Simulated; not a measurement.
**Run report: CaHfZn3As4, geometry relaxation (part 1 of 2)**

System: CaHfZn3As4 (P-43m, 9 atoms in the cell).
Method: DFT, PBE, plane waves, PAW, Ueff = 6 eV on Hf d, no spin polarisation.

The structure was made by a generator, so it may or may not be a known phase. Figures and captions count atoms from 1; the log counts them from 0 in places.

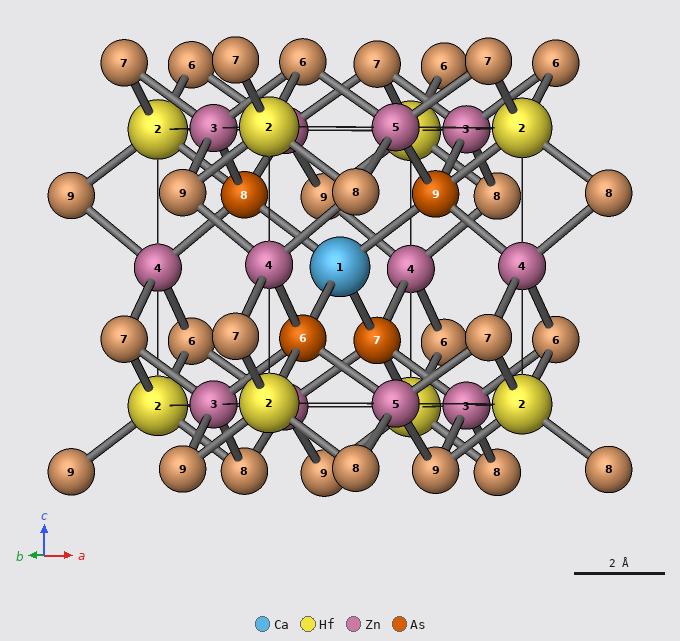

Figure 1. The structure as given in the input (ball-and-stick view of the cell of the calculation, seen at an oblique angle; neighbours outside the cell are drawn fainter; atoms are numbered from 1 in the order of the input). An atom can appear more than once, as a periodic image. Near neighbours in the periodic cell (some may lie outside the picture): Ca has 4 As at 2.80 Å; Hf has 4 As at 2.54 Å; Zn has 4 As at 2.63 Å; As has 1 Ca at 2.80 Å, 1 Hf at 2.54 Å and 3 Zn at 2.63 Å.

### The input
```yaml
crystal:
  lattice:
    - [6.1689485247, 0.0, 0.0]
    - [0.0, 6.1689485247, 0.0]
    - [0.0, 0.0, 6.1689485247]
  atoms:
    - { symbol: Ca, position: [0.5, 0.5, 0.5] }
    - { symbol: Hf, position: [0.0, 0.0, 0.0] }
    - { symbol: Zn, position: [0.0, 0.5, 0.0] }
    - { symbol: Zn, position: [0.0, 0.0, 0.5] }
    - { symbol: Zn, position: [0.5, 0.0, 0.0] }
    - { symbol: As, position: [0.2375940127, 0.2375940127, 0.2375940127] }
    - { symbol: As, position: [0.7624059873, 0.7624059873, 0.2375940127] }
    - { symbol: As, position: [0.2375940127, 0.7624059873, 0.7624059873] }
    - { symbol: As, position: [0.7624059873, 0.2375940127, 0.7624059873] }
basis:
  ecutwfc: 420
kpoints:
  mp_grid: { grid: [6, 6, 6] }
hamiltonian:
  xc: pbe
  hubbard: { sites: [{ species: Hf, l: d, u_eff: 6.0 }], double_counting: amf }
scf:
  occupations: { method: fixed }
output:
  forces: true
  eigenvalues: true
  stress: true
relax:
  adjacent_minimum: "off"
  f_tol: 0.001
  max_steps: 60
  cell: { stress_tol: 0.01 }
```

Run on 1 thread of Intel Xeon @ 2.90GHz (Ice Lake), 16 GiB of memory available, shared host.

Launch command:
```bash
dft run input.yaml --threads 1 --pin off --max-ram 2560MiB --backend cpu --events-out ev --progress --plain --runs-dir out
```

### Log
```
Ca: projections on atomic orbitals take those of the free atom [Ne] 3s2 3p6 4s2, of charge +0.00 (hamiltonian.pseudopotentials.projection_atoms); the dataset's partial waves leave at most 2.9e-7 of an orbital's norm unspanned inside its sphere
Hf: projections on atomic orbitals take those of the free atom [Kr 4d10] 4f14 5s2 5p6 5d2 6s2, of charge +0.00 (hamiltonian.pseudopotentials.projection_atoms); the dataset's partial waves leave at most 4.9e-5 of an orbital's norm unspanned inside its sphere
Zn: projections on atomic orbitals take those of the free atom [Ar] 3d10 4s2, of charge +0.00 (hamiltonian.pseudopotentials.projection_atoms); the dataset's partial waves leave at most 6.8e-7 of an orbital's norm unspanned inside its sphere
As: projections on atomic orbitals take those of the free atom [Ar] 3d10 4s2 4p3, of charge +0.00 (hamiltonian.pseudopotentials.projection_atoms); the dataset's partial waves leave at most 1.7e-6 of an orbital's norm unspanned inside its sphere
Engine: dft, x86_64-unknown-linux-gnu
Pseudopotentials: kind: paw
Pseudopotential: Ca, paw, valence charge 10, recommended cutoff 420 eV (normal), Ca.paw
Pseudopotential: Hf, paw, valence charge 26, recommended cutoff 420 eV (normal), Hf.paw
Pseudopotential: Zn, paw, valence charge 12, recommended cutoff 420 eV (normal), Zn.paw
Pseudopotential: As, paw, valence charge 15, recommended cutoff 420 eV (normal), As.paw
Functional definition: PBE
  parameter kappa = 0.804
  parameter beta = 0.06672455060314922
  exchange = pbe_x(kappa = kappa, mu = beta*pi^2/3)
  correlation = pbe_c(beta = beta)
Crystal: 9 atoms, lattice volume = 234.765 Å³
Basis set: ecut = 420 eV, 4625 PW (Γ), exchange–correlation on 90×90×90 points (8 copies of the dense FFT grid, shifted against one another)
Bands: 80, of which v1, the nominal top of the filled ones, is band 66 counted from 1 (65 counted from 0)
Symmetry: 24 space group operations
Space group: P-43m (ITA 215), of the structure as read, at distance tolerance 6.2e-5 Å
k-points: 20 of 216 (time reversal used)
Non-local potential: Ca, projectors of the file, l = 0: 3, l = 1: 2, l = 2: 2
Non-local potential: Hf, projectors of the file, l = 0: 3, l = 1: 2, l = 2: 2, l = 3: 3
Non-local potential: Zn, projectors of the file, l = 0: 2, l = 1: 2, l = 2: 3, l = 3: 1
Non-local potential: As, projectors of the file, l = 0: 2, l = 1: 2, l = 2: 3, l = 3: 1
PAW form: soft (Blöchl's): semilocal exchange-correlation on the pseudo side does not see the compensation charge
PAW one-centre angular grid: Ca, 110 points (default); XC on 64 Gauss nodes
PAW one-centre angular grid: Hf, 590 points (default); XC on 64 Gauss nodes
PAW one-centre angular grid: Zn, 590 points (default); XC on 64 Gauss nodes
PAW one-centre angular grid: As, 590 points (default); XC on 64 Gauss nodes
Initial density: superposition of atomic densities (chi_scale 0.1, normalization cell, long waves of neutral atoms under a Hubbard term (reshape's long-wave potential 0.02 eV rms, cloud 2.95 Å wide))
Initial wavefunctions: pseudopotential atomic-orbital guess
Functional: x = pbe(κ = 0.804, μ = 0.2195149727645171), c = pbe(β = 0.06672455060314922)
SCF iter   1: F=—  HF=-46930.227131 eV  |F-HF|=—  |Δ(HF+E_count)|=         —  Δρ=6.42e-2  dr2=2.93e1  ethr=3.10e-3  ⟨swp⟩=4.3  Hψ=4815  notcnv=0  defer=187
preconditioner: auto → Resta (q_TF=auto, 2.479 Å⁻¹)  ε∞=5.6  [insulator: Δε(μ)=0.171 eV  Ē_g=9.834 eV  n_scr=56 (ndim 8)  ℏωp=21.1 eV  f_vac=0.073  ε∞_Penn≈5.6]
SCF iter   2: F=—  HF=-46925.500056 eV  |F-HF|=—  |Δ(HF+E_count)|=    4.73e0  Δρ=2.59e-2  dr2=2.23e0  ethr=3.10e-3  ⟨swp⟩=3.3  Hψ=3397  notcnv=0  defer=196
SCF iter   3: F=—  HF=-46924.826810 eV  |F-HF|=—  |Δ(HF+E_count)|=   6.73e-1  Δρ=1.52e-2  dr2=7.30e-1  ethr=1.69e-3  ⟨swp⟩=2.4  Hψ=2734  notcnv=0  defer=206
SCF iter   4: F=—  HF=-46924.711968 eV  |F-HF|=—  |Δ(HF+E_count)|=   1.15e-1  Δρ=8.09e-3  dr2=1.82e-1  ethr=5.53e-4  ⟨swp⟩=3.0  Hψ=2891  notcnv=0  defer=226
SCF iter   5: F=—  HF=-46924.677946 eV  |F-HF|=—  |Δ(HF+E_count)|=   3.40e-2  Δρ=2.29e-3  dr2=2.14e-2  ethr=1.38e-4  ⟨swp⟩=2.2  Hψ=2674  notcnv=0  defer=229
SCF iter   6: F=—  HF=-46924.685042 eV  |F-HF|=—  |Δ(HF+E_count)|=   7.10e-3  Δρ=1.33e-3  dr2=6.11e-3  ethr=1.62e-5  ⟨swp⟩=3.0  Hψ=2151  notcnv=0  defer=233
SCF iter   7: F=—  HF=-46924.686955 eV  |F-HF|=—  |Δ(HF+E_count)|=   1.91e-3  Δρ=7.81e-4  dr2=1.27e-3  ethr=4.63e-6  ⟨swp⟩=2.1  Hψ=2262  notcnv=0  defer=233
SCF iter   8: F=—  HF=-46924.687828 eV  |F-HF|=—  |Δ(HF+E_count)|=   8.73e-4  Δρ=2.56e-4  dr2=2.23e-4  ethr=9.62e-7  ⟨swp⟩=2.0  Hψ=2820  notcnv=0  defer=233
SCF iter   9: F=—  HF=-46924.688121 eV  |F-HF|=—  |Δ(HF+E_count)|=   2.93e-4  Δρ=1.08e-4  dr2=2.07e-5  ethr=1.69e-7  ⟨swp⟩=2.0  Hψ=2780  notcnv=0  defer=228
SCF iter  10: F=—  HF=-46924.688097 eV  |F-HF|=—  |Δ(HF+E_count)|=   2.40e-5  Δρ=3.96e-5  dr2=3.21e-6  ethr=1.57e-8  ⟨swp⟩=2.0  Hψ=2920  notcnv=0  defer=157
SCF iter  11: F=—  HF=-46924.688107 eV  |F-HF|=—  |Δ(HF+E_count)|=   9.93e-6  Δρ=8.79e-6  dr2=5.52e-7  ethr=2.43e-9  ⟨swp⟩=2.0  Hψ=2773  notcnv=0  defer=162
SCF iter  12: F=-46924.688108 eV  HF=-46924.688108 eV  |F-HF|=9.88e-8  |Δ(HF+E_count)|=   3.64e-7  Δρ=5.08e-6  dr2=5.12e-8  ethr=7.58e-11  ⟨swp⟩=12.9  Hψ=9003  notcnv=0
SCF 1 converged in 12 iterations: F = -46924.688108 eV  dr2 = 5.12e-8
  greatest PAW one-centre occupation: 0.999 electrons in one spin orbital (limit 2), on the As atom at site 5 (counted from 0), in its partial waves of l = 2
relax step   1: F+E_penalty+E_count = -46924.68810785 eV  Δ(F+E_penalty+E_count) = +0.000e0 eV  max|allowed force component| = 2.909e-2 eV/Å  Δτ_max = 0.0000 Å  P = +0.020 GPa  Ω = 234.765 Å³  (12 SCF iters, dr2 threshold 1.00e-7 eV, accepted)
Crystal: 9 atoms, lattice volume = 235.413 Å³
Initial density: handed on by an earlier stage of this run
Initial wavefunctions: those handed on with the density
iter 1 solved again at ethr=5.88e-7 eV; its pass at ethr=3.10e-3 eV (dr2=7.76e-4 eV) is discarded
SCF iter   1: F=—  HF=-46924.687994 eV  |F-HF|=—  |Δ(HF+E_count)|=         —  Δρ=5.78e-4  dr2=7.79e-4  ethr=5.88e-7  ⟨swp⟩=2.0  Hψ=5822  notcnv=0  defer=218
preconditioner: auto → Resta (q_TF=auto, 2.478 Å⁻¹)  ε∞=4.9  [insulator: Δε(μ)=0.922 eV  Ē_g=11.153 eV  n_scr=56 (ndim 8)  ℏωp=21.9 eV  f_vac=0.162  ε∞_Penn≈4.9]
SCF iter   2: F=—  HF=-46924.687809 eV  |F-HF|=—  |Δ(HF+E_count)|=   1.86e-4  Δρ=2.91e-4  dr2=1.82e-4  ethr=5.88e-7  ⟨swp⟩=2.0  Hψ=1680  notcnv=0  defer=216
SCF iter   3: F=—  HF=-46924.687763 eV  |F-HF|=—  |Δ(HF+E_count)|=   4.55e-5  Δρ=6.89e-5  dr2=2.05e-5  ethr=1.38e-7  ⟨swp⟩=2.0  Hψ=2597  notcnv=0  defer=188
SCF iter   4: F=—  HF=-46924.687699 eV  |F-HF|=—  |Δ(HF+E_count)|=   6.40e-5  Δρ=3.13e-5  dr2=3.38e-6  ethr=1.55e-8  ⟨swp⟩=2.0  Hψ=2771  notcnv=0  defer=144
SCF iter   5: F=—  HF=-46924.687699 eV  |F-HF|=—  |Δ(HF+E_count)|=   2.49e-7  Δρ=1.17e-5  dr2=6.09e-7  ethr=2.56e-9  ⟨swp⟩=2.0  Hψ=2771  notcnv=0  defer=144
SCF iter   6: F=—  HF=-46924.687699 eV  |F-HF|=—  |Δ(HF+E_count)|=   1.34e-7  Δρ=4.33e-6  dr2=9.90e-8  ethr=4.61e-10  ⟨swp⟩=2.0  Hψ=2216  notcnv=0  defer=144
SCF iter   7: F=-46924.687699 eV  HF=-46924.687699 eV  |F-HF|=1.99e-8  |Δ(HF+E_count)|=   9.04e-8  Δρ=3.29e-6  dr2=2.02e-8  ethr=4.01e-11  ⟨swp⟩=9.4  Hψ=7782  notcnv=0
SCF 2 converged in 7 iterations: F = -46924.687699 eV  dr2 = 2.02e-8
relax step   2: F+E_penalty+E_count = -46924.68769910 eV  Δ(F+E_penalty+E_count) = +4.088e-4 eV  max|allowed force component| = 4.069e-2 eV/Å  Δτ_max = 0.0075 Å  P = +0.002 GPa  Ω = 235.413 Å³  energy of the carried Pulay correction = -1.502e-4 eV  (7 SCF iters, dr2 threshold 5.29e-8 eV, rejected (line search))
Crystal: 9 atoms, lattice volume = 235.088 Å³
iter 1 solved again at ethr=2.02e-7 eV; its pass at ethr=3.10e-3 eV (dr2=2.67e-4 eV) is discarded
SCF iter   1: F=—  HF=-46924.688502 eV  |F-HF|=—  |Δ(HF+E_count)|=         —  Δρ=3.31e-4  dr2=2.64e-4  ethr=2.02e-7  ⟨swp⟩=2.0  Hψ=5810  notcnv=0  defer=233
preconditioner: auto → Resta (q_TF=auto, 2.478 Å⁻¹)  ε∞=4.9  [insulator: Δε(μ)=0.929 eV  Ē_g=11.149 eV  n_scr=56 (ndim 8)  ℏωp=21.9 eV  f_vac=0.161  ε∞_Penn≈4.9]
SCF iter   2: F=—  HF=-46924.688449 eV  |F-HF|=—  |Δ(HF+E_count)|=   5.29e-5  Δρ=1.65e-4  dr2=5.57e-5  ethr=2.00e-7  ⟨swp⟩=2.0  Hψ=1644  notcnv=0  defer=147
SCF iter   3: F=—  HF=-46924.688428 eV  |F-HF|=—  |Δ(HF+E_count)|=   2.09e-5  Δρ=4.19e-5  dr2=7.31e-6  ethr=4.22e-8  ⟨swp⟩=2.0  Hψ=2576  notcnv=0  defer=144
SCF iter   4: F=—  HF=-46924.688377 eV  |F-HF|=—  |Δ(HF+E_count)|=   5.10e-5  Δρ=1.80e-5  dr2=1.07e-6  ethr=5.54e-9  ⟨swp⟩=2.0  Hψ=2770  notcnv=0  defer=144
SCF iter   5: F=—  HF=-46924.688377 eV  |F-HF|=—  |Δ(HF+E_count)|=   2.19e-8  Δρ=7.14e-6  dr2=1.91e-7  ethr=8.11e-10  ⟨swp⟩=2.0  Hψ=2772  notcnv=0  defer=144
SCF iter   6: F=—  HF=-46924.688377 eV  |F-HF|=—  |Δ(HF+E_count)|=   4.64e-8  Δρ=3.23e-6  dr2=3.09e-8  ethr=1.45e-10  ⟨swp⟩=2.0  Hψ=2216  notcnv=0  defer=144
SCF iter   7: F=—  HF=-46924.688378 eV  |F-HF|=—  |Δ(HF+E_count)|=   2.26e-8  Δρ=3.16e-6  dr2=1.86e-8  ethr=2.34e-11  ⟨swp⟩=3.0  Hψ=2922  notcnv=0  defer=144
SCF iter   8: F=—  HF=-46924.688378 eV  |F-HF|=—  |Δ(HF+E_count)|=   3.33e-9  Δρ=6.99e-7  dr2=1.17e-9  ethr=1.41e-11  ⟨swp⟩=2.0  Hψ=2216  notcnv=0  defer=144
SCF iter   9: F=—  HF=-46924.688378 eV  |F-HF|=—  |Δ(HF+E_count)|=   1.45e-9  Δρ=2.34e-7  dr2=1.81e-10  ethr=1.00e-12  ⟨swp⟩=2.0  Hψ=2736  notcnv=0  defer=144
SCF iter  10: F=—  HF=-46924.688378 eV  |F-HF|=—  |Δ(HF+E_count)|=  3.35e-10  Δρ=1.40e-7  dr2=4.93e-11  ethr=1.00e-12  ⟨swp⟩=2.5  Hψ=2344  notcnv=0  defer=144
SCF iter  11: F=—  HF=-46924.688378 eV  |F-HF|=—  |Δ(HF+E_count)|=  1.02e-10  Δρ=3.68e-8  dr2=3.75e-12  ethr=1.00e-12  ⟨swp⟩=1.8  Hψ=1490  notcnv=0  defer=144
SCF iter  12: F=-46924.688378 eV  HF=-46924.688378 eV  |F-HF|=0.00e0  |Δ(HF+E_count)|=  1.46e-11  Δρ=1.40e-8  dr2=5.36e-13  ethr=1.00e-12  ⟨swp⟩=9.2  Hψ=8824  notcnv=0
SCF 3 converged in 12 iterations: F = -46924.688378 eV  dr2 = 5.36e-13
relax step   3: F+E_penalty+E_count = -46924.68837752 eV  Δ(F+E_penalty+E_count) = -2.697e-4 eV  max|allowed force component| = 1.239e-4 eV/Å  Δτ_max = 0.0032 Å  P = +0.001 GPa  Ω = 235.088 Å³  energy of the carried Pulay correction = -7.483e-5 eV  (12 SCF iters, accepted)
Initial wavefunctions: pseudopotential atomic-orbital guess (no wavefunctions were taken with the density)
iter 1 solved again at ethr=5.62e-8 eV; its pass at ethr=3.10e-3 eV (dr2=7.42e-5 eV) is discarded
SCF iter   1: F=—  HF=-46924.688515 eV  |F-HF|=—  |Δ(HF+E_count)|=         —  Δρ=1.77e-6  dr2=1.72e-9  ethr=5.62e-8  ⟨swp⟩=3.8  Hψ=9361  notcnv=0  defer=231
eigensolver tolerance schedule: the retry pair's looser diagonalisation over-reported the residual by 43081.44 of it (diagonalisation noise at 3.57 of the residual, at the tolerance the schedule requests for it); recorded, not acted on — ethr = c·dr2/N_el stays at c = 1.0e-1
preconditioner: auto → Resta (q_TF=auto, 2.478 Å⁻¹)  ε∞=4.8  [insulator: Δε(μ)=0.930 eV  Ē_g=11.179 eV  n_scr=56 (ndim 8)  ℏωp=21.9 eV  f_vac=0.161  ε∞_Penn≈4.8]
SCF iter   2: F=—  HF=-46924.688464 eV  |F-HF|=—  |Δ(HF+E_count)|=   5.15e-5  Δρ=2.77e-6  dr2=8.99e-9  ethr=1.30e-12  ⟨swp⟩=4.0  Hψ=4525  notcnv=0  defer=181
SCF iter   3: F=—  HF=-46924.688464 eV  |F-HF|=—  |Δ(HF+E_count)|=  2.91e-10  Δρ=5.12e-7  dr2=1.98e-10  ethr=1.30e-12  ⟨swp⟩=2.1  Hψ=2343  notcnv=0  defer=181
SCF iter   4: F=—  HF=-46924.688464 eV  |F-HF|=—  |Δ(HF+E_count)|=  4.87e-10  Δρ=9.96e-8  dr2=1.38e-11  ethr=1.00e-12  ⟨swp⟩=2.0  Hψ=1807  notcnv=0  defer=181
SCF iter   5: F=—  HF=-46924.688464 eV  |F-HF|=—  |Δ(HF+E_count)|=  7.28e-12  Δρ=6.63e-8  dr2=3.73e-12  ethr=1.00e-12  ⟨swp⟩=14.1  Hψ=10332  notcnv=0
SCF iter   6: F=—  HF=-46924.688464 eV  |F-HF|=—  |Δ(HF+E_count)|=  2.91e-11  Δρ=3.19e-8  dr2=3.70e-12  ethr=1.00e-12  ⟨swp⟩=5.4  Hψ=7026  notcnv=0
SCF iter   7: F=-46924.688464 eV  HF=-46924.688464 eV  |F-HF|=7.28e-12  |Δ(HF+E_count)|=  7.28e-12  Δρ=1.36e-8  dr2=3.40e-13  ethr=1.00e-12  ⟨swp⟩=4.2  Hψ=6817  notcnv=0
SCF 4 converged in 7 iterations: F = -46924.688464 eV  dr2 = 3.40e-13
  greatest PAW one-centre occupation: 0.999 electrons in one spin orbital (limit 2), on the As atom at site 7 (counted from 0), in its partial waves of l = 2
relax step   4: F+E_penalty+E_count = -46924.68846375 eV  Δ(F+E_penalty+E_count) = -8.623e-5 eV  max|allowed force component| = 1.197e-4 eV/Å  Δτ_max = 0.0000 Å  P = +0.001 GPa  Ω = 235.088 Å³  stress off target by 1.04e-3 GPa  SCF on the basis re-selected at this cell (its energy is not comparable with the rows above)  (7 SCF iters)
```

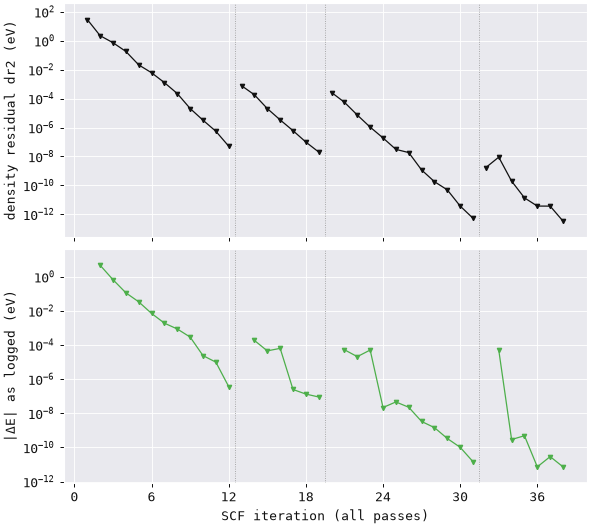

Figure 2. Convergence of the self-consistent field: density residual dr2 and size of the energy change against the SCF iteration. The dotted lines part the SCF passes of the relaxation: geometry steps, rejected trials and re-solves on a re-selected basis. The passes take 12, 7, 12 and 7 iterations.

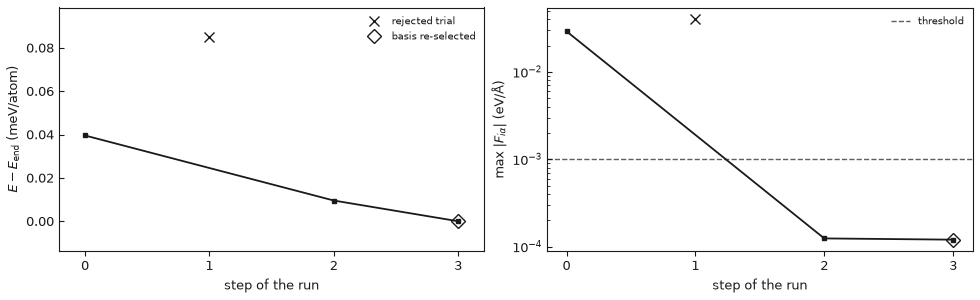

Figure 3. Progress of the relaxation, step by step (the first geometry is step 0 here and step 1 in the log). Over 2 geometry steps the energy falls by next to nothing (0.0 meV per atom). The largest force component goes from 0.029 to 0.00012 eV/Å. Pressure: 0.02 GPa at the start and 0.00 GPa at the end. The line search rejected the trial step at point 1 (counted from 0) and went back. No atom moves by more than 0.005 Å relative to the cell. A last SCF at the same geometry on a re-selected plane-wave basis shifts the energy by next to nothing (0.0 meV per atom).

The run behind this (9 atoms in its input) took 2.4 min of wall time on one thread of Intel Xeon Platinum 8375C (Ice Lake). The machine was shared, and the program was a development build.
